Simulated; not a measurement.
Field-gradient calculation of Hf

System: Hf (P6₃/mmc, 2 atoms in the cell).
Method: DFT, PBE, plane waves, PAW, no spin polarisation.

The structure derives from an entry of the Crystallography Open Database.

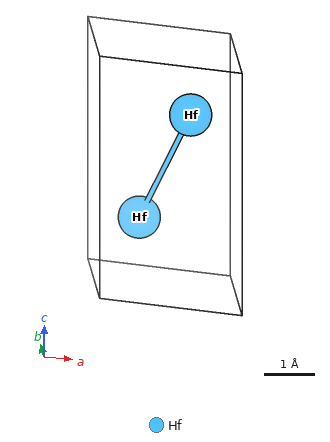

**Figure 1.** The structure (ball-and-stick view of the cell of the calculation, seen at an oblique angle). Near neighbours in the crystal (not all of them lie inside the picture): Hf has 12 Hf at 3.13 to 3.20 Å.

### Input file
```yaml
crystal:
  lattice:
    - [3.1967, 0.0, 0.0]
    - [-1.59835, 2.7684234083, 0.0]
    - [0.0, 0.0, 5.0578]
  atoms:
    - { symbol: Hf, position: [0.3333333333, 0.6666666667, 0.25] }
    - { symbol: Hf, position: [0.6666666667, 0.3333333333, 0.75] }
  symmetry: { detect: false }
kpoints:
  mp_grid: { grid: [12, 12, 7] }
scf:
  occupations: { method: fermi_dirac, width: 0.05 }
  lower_state_search: standard
hamiltonian:
  xc: pbe
  pseudopotentials: { kind: paw }
output:
  forces: true
  stress: true
  populations: true
  efg: { quadrupole_moments_barn: { Hf: 3.365 }, contact_densities: true }
```

Command:
```bash
dft run input.yaml --threads 1 --pin off --max-ram 3072MiB --backend cpu --events-out ev --progress --plain --runs-dir out
```

### Output
```
Hf: output.efg is read without spin–orbit coupling, which moves field gradients at and beside such atoms by some per cent and up to a factor of two; PAW files take it under magnetization.noncollinear and magnetization.spin_orbit
Engine: dft, aarch64-unknown-linux-gnu
Pseudopotentials: kind: paw
Pseudopotential: Hf, paw, valence charge 26, recommended cutoff 420 eV (normal), Hf.paw
Functional definition: PBE
  parameter kappa = 0.804
  parameter beta = 0.06672455060314922
  exchange = pbe_x(kappa = kappa, mu = beta*pi^2/3)
  correlation = pbe_c(beta = beta)
Crystal: 2 atoms, lattice volume = 44.761 Å³
Basis set: ecut = 420 eV, 881 PW (Γ), exchange–correlation on 48×48×72 points (8 copies of the dense FFT grid, shifted against one another)
Bands: 32, of which v1, the nominal top of the filled ones, is band 26 counted from 1 (25 counted from 0)
Symmetry: 1 space group operations
k-points: 506 of 1008 (time reversal used)
Non-local potential: Hf, projectors of the file, l = 0: 3, l = 1: 2, l = 2: 2, l = 3: 3
PAW form: soft (Blöchl's): semilocal exchange-correlation on the pseudo side does not see the compensation charge
PAW one-centre angular grid: Hf, 590 points (default); XC on 64 Gauss nodes
Initial density: superposition of atomic densities (neutral atoms: chi_scale 0, normalization atom), corrected by the library's trained network
Initial wavefunctions: pseudopotential atomic-orbital guess
Functional: x = pbe(κ = 0.804, μ = 0.2195149727645171), c = pbe(β = 0.06672455060314922)
SCF iter   1: F=—  HF=-31442.729093 eV  |F-HF|=—  |Δ(HF+E_count)|=         —  Δρ=3.08e-3  dr2=2.24e-3  ethr=1.77e-3  ⟨swp⟩=4.7  Hψ=53529  notcnv=0
preconditioner: auto → Kerker (q_TF=auto, 2.797 Å⁻¹)  [metal: Δε(μ)=0.007 eV  Ē_g=17.563 eV  σ=0.050 eV  W_gap=0.04  n_scr=22 (ndim 8)  ℏωp=38.5 eV  f_vac=0.000  D(μ)=1.53/eV (n_scr^D=10)]
SCF iter   2: F=—  HF=-31442.729382 eV  |F-HF|=—  |Δ(HF+E_count)|=   2.89e-4  Δρ=1.95e-3  dr2=9.92e-4  ethr=4.30e-6  ⟨swp⟩=2.2  Hψ=25293  notcnv=0
SCF iter   3: F=—  HF=-31442.729578 eV  |F-HF|=—  |Δ(HF+E_count)|=   1.97e-4  Δρ=3.20e-4  dr2=4.10e-5  ethr=1.91e-6  ⟨swp⟩=3.0  Hψ=29475  notcnv=0
SCF iter   4: F=—  HF=-31442.729588 eV  |F-HF|=—  |Δ(HF+E_count)|=   9.60e-6  Δρ=1.82e-4  dr2=8.06e-6  ethr=7.89e-8  ⟨swp⟩=2.0  Hψ=29343  notcnv=0
SCF iter   5: F=—  HF=-31442.729586 eV  |F-HF|=—  |Δ(HF+E_count)|=   1.54e-6  Δρ=5.49e-5  dr2=6.81e-7  ethr=1.55e-8  ⟨swp⟩=2.0  Hψ=25267  notcnv=0
SCF iter   6: F=-31442.729587 eV  HF=-31442.729587 eV  |F-HF|=4.77e-9  |Δ(HF+E_count)|=   5.21e-7  Δρ=1.33e-5  dr2=4.36e-8  ethr=1.92e-10  ⟨swp⟩=6.6  Hψ=81219  notcnv=0
SCF 1 converged in 6 iterations: F = -31442.729587 eV  dr2 = 4.36e-8
  greatest PAW one-centre occupation: 0.998 electrons in one spin orbital (limit 2), on the Hf atom at site 1 (counted from 0), in its partial waves of l = 0
```

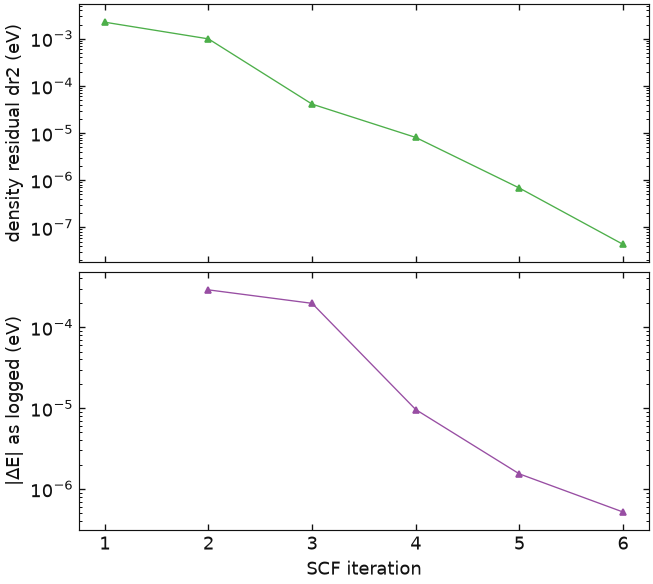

**Figure 2.** Convergence of the self-consistent field: density residual dr2 and size of the energy change against the SCF iteration. The residual falls at every step.

```
SCF converged after 6 iterations
Free energy (F): -31442.729587 eV
Harris-Foulkes:  -31442.729587 eV  (|F-HF|=4.77e-9)
Internal energy: -31442.716768 eV  (E = F + TS)
E sigma→0 (E₀):  -31442.723177 eV
Entropy (-TS):   -0.012819 eV (-6.409 meV/atom)
Fermi energy:    19.902750 eV
--- Per-component energies (eV) ---
  E_band       = 71.947536
  E_kinetic    = 848.457767
  E_local      = -10144.544477  (includes V_loc(G=0)·N_el)
  E_nonlocal   = -2488.671158
  E_hartree    = 4772.771900
  E_xc         = -600.336553
  E_vxc        = -532.527488  (∫ρ·V_xc dr)
  E_paw        = -13855.674016  (= ΣΔE_a)
  E_vpaw       = 2843.702129  (= ΣTr[D̂ρ^β])
  E_aug_tail   = -0.000002  (compensation charges beyond the density's cutoff)
  E_ewald      = -9974.720229
  E_smearing   = -0.012819  (= −TS)
  E_closure    = -0.000000  (closes the sum)
  Σ components = -31442.729587   (vs F -31442.729587, Δ=0.00e0)
--- Forces (eV/Å), atoms counted from 1 ---
  atom   1  Hf    -0.00000005    -0.00000002    -0.00000000
  atom   2  Hf    -0.00000007     0.00000000    -0.00000017
  max |Σ_I F_I| component: 1.73e-7 eV/Å
--- Stress (GPa, compression-positive) ---
        0.797650      -0.000000       0.000000
       -0.000000       0.797650      -0.000000
        0.000000      -0.000000       0.796371
  P = ⅓ Tr σ = 0.7972 GPa (7.972 kbar)
--- PAW observables at the nuclei: V_zz in 10²¹ V/m², potentials from the cell's mean, atoms counted from 1 ---
  atom   1  Hf V_zz =    +9.150028   η = 0.0000   by run symmetry: not_imposed   C_q = +744.4951 MHz
            electrostatic potential = -14183.511551 V   contact ρ = 7528685.735907 e/Å³
  atom   2  Hf V_zz =    +9.149820   η = 0.0000   by run symmetry: not_imposed   C_q = +744.4782 MHz
            electrostatic potential = -14183.511283 V   contact ρ = 7528685.736452 e/Å³
--- Band table (eV; the first three rows and the last of 506) ---
  k-point 0: bands = ["-42.0181", "-41.9468", "-11.1595", "-10.4202", "-10.4202", "-10.2919", "-10.2919", "-10.2909", "8.0146", "8.0478", "8.0490", "8.0490", "8.0505", "8.0505", "8.0548", "8.0613", "8.0613", "8.0695", "8.0886", "8.0886", "8.1294", "8.1329", "12.5208", "16.1846", "20.5310", "21.0683", "21.0683", "21.3502", "21.8902", "21.8902", "22.5319", "22.5319"]
  k-point 1: bands = ["-42.0146", "-41.9504", "-11.1192", "-10.4139", "-10.4139", "-10.3369", "-10.2983", "-10.2983", "8.0152", "8.0391", "8.0391", "8.0501", "8.0503", "8.0556", "8.0556", "8.0631", "8.0631", "8.0708", "8.0920", "8.0920", "8.1295", "8.1328", "12.7081", "16.0832", "20.2790", "20.9669", "20.9669", "21.1868", "21.7374", "21.7374", "22.8340", "22.8340"]
  k-point 2: bands = ["-42.0048", "-41.9603", "-11.0049", "-10.4641", "-10.3962", "-10.3962", "-10.3163", "-10.3163", "8.0177", "8.0328", "8.0328", "8.0411", "8.0452", "8.0452", "8.0558", "8.0709", "8.0768", "8.0768", "8.0959", "8.0959", "8.1300", "8.1323", "13.2436", "15.6902", "19.9074", "20.7642", "20.8490", "20.8490", "21.4018", "21.4018", "23.5212", "23.5212"]
  k-point 505: bands = ["-41.9492", "-41.9440", "-11.0739", "-11.0352", "-10.5360", "-10.5135", "-10.4795", "-10.4659", "8.0299", "8.0336", "8.0445", "8.0469", "8.0481", "8.0520", "8.0701", "8.0714", "8.0818", "8.0823", "8.0866", "8.0910", "8.1060", "8.1065", "16.3507", "16.6678", "18.7524", "18.9953", "20.9204", "21.2415", "22.0670", "23.0822", "26.0115", "26.0140"]
--- Löwdin populations: 2 sites ---
  site symbol       q [e]
     0     Hf     25.9229
     1     Hf     25.9229
  spilling = 0.002965 (of n_electrons = 52.000000)
```

### File populations.tsv
```
# site	symbol	l	j	q
# orbitals = lowdin
# n_electrons = 52.000000
# spilling = 0.002965
0	Hf	0_5S	-	1.957319
0	Hf	0_6S	-	0.848674
0	Hf	1_5P	-	5.976883
0	Hf	2_5D	-	3.144736
0	Hf	3_4F	-	13.995308
1	Hf	0_5S	-	1.957319
1	Hf	0_6S	-	0.848674
1	Hf	1_5P	-	5.976883
1	Hf	2_5D	-	3.144729
1	Hf	3_4F	-	13.995308
```

### Results in brief

| quantity | value |
| --- | --- |
| outcome | converged |
| space group (tolerance 0.01 Å) | P6₃/mmc (194) |
| electrons treated | 52 |
| free energy | −31442.7296 eV |
| Fermi energy | 19.903 eV |
| pressure | 0.80 GPa |
| field gradient V_zz (10²¹ V/m²) | Hf 9.15, Hf 9.15 |
| largest force (length of the vector) | under 0.001 eV/Å |
| hardware | 1 thread of Arm Neoverse V2, 112 GiB of memory available, shared host |
| wall time | 65 s |
| peak memory | 0.77 GiB |

### Remarks

Settings chosen away from the usual ones: crystal.symmetry = {"detect": false}, scf.lower_state_search = "standard". Warnings of the run: the field gradients leave out spin–orbit coupling. Spin–orbit coupling is left out, which matters for Hf.
